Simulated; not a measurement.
# Lattice thermal conductivity of NaF from first principles

Villiaumite (NaF, space group Fm3̄m, No. 225), a = 4.629 Å. PBEsol force constants from the program, at the computed lattice constants; third-order terms from a 4 × 4 × 4 supercell, between atoms up to 5.3 Å apart, 23 × 23 × 23 phonon wavevectors.

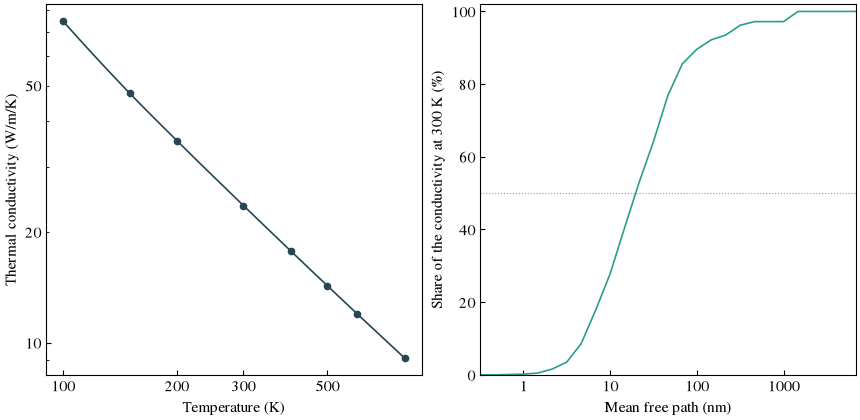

At 300 K the lattice conducts 24 W/m/K. From 300 K up the conductivity falls as T to the power −0.97, close to the 1/T that scattering between three phonons gives. Half of the heat at 300 K is carried by phonons with mean free paths under 20 nm. A film or grain of 20 nm would therefore conduct clearly worse than the bulk. Steps at the longest paths come from the finite mesh of wavevectors. Three-phonon scattering is included in the relaxation-time approximation, which counts normal processes as resistive and so tends to lie low. Four-phonon processes, which would lower the values, aren't included, nor are surfaces and defects, which limit real samples at low temperature.

Run time: 2.4 min on 1 × NVIDIA GB200 with 18 threads of Arm Neoverse V2, shared host (finite-displacement phonons and thermal conductivity, PBEsol, NaF, 2 atoms in the unit cell, k-mesh 8×8×8, cutoff 420 eV, supercell 4×4×4, third-order supercell 4×4×4, dense mesh 23×23×23).
